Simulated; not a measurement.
# P: electron bands

A single layer of P with a rectangular cell, 2.1 Å from its lowest to its highest nuclei; a = 3.286 Å and b = 4.433 Å in the plane. The bands below were calculated with the PBE functional (a plane-wave cutoff of 420 eV and 8 × 6 × 1 k-points). Dots are the computed points. Zero is the top of the valence band.

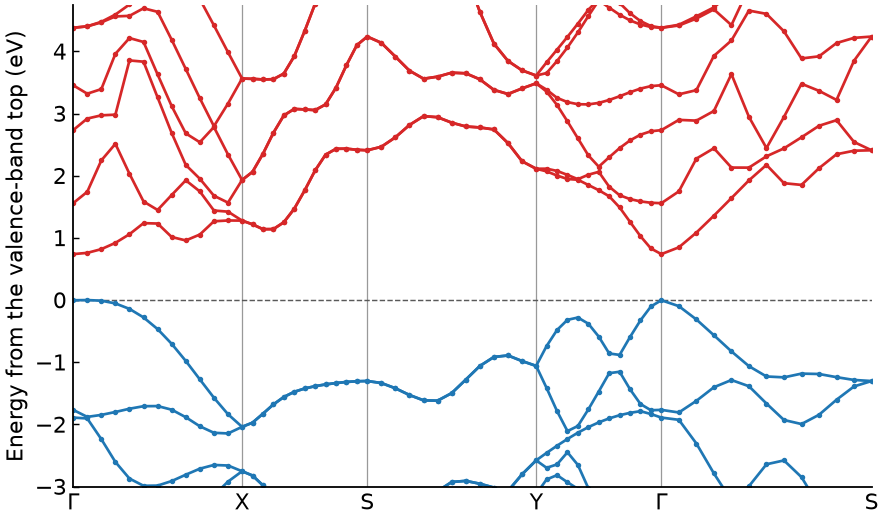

## Questions

1. Where on the path is the highest filled state?
2. Where does the lowest empty state lie?
3. Is the gap on this path direct, and how large is it?

## Answers

1. Between Γ and X (about 8 % of the way from Γ). Another maximum, at Γ, lies only 3 meV lower.
2. At Γ.
3. It is indirect, but only by 3 meV: 0.74 eV.

Gaps from PBE tend to fall short of measured ones, often by a third or more.

Run time: 24 s on 4 threads of Intel Xeon at 2.60GHz (Ice Lake), shared host (SCF, optical response and bands, PBE, P, 4 atoms, k-mesh 8×6×1, cutoff 420 eV, dense mesh 16×12×1).
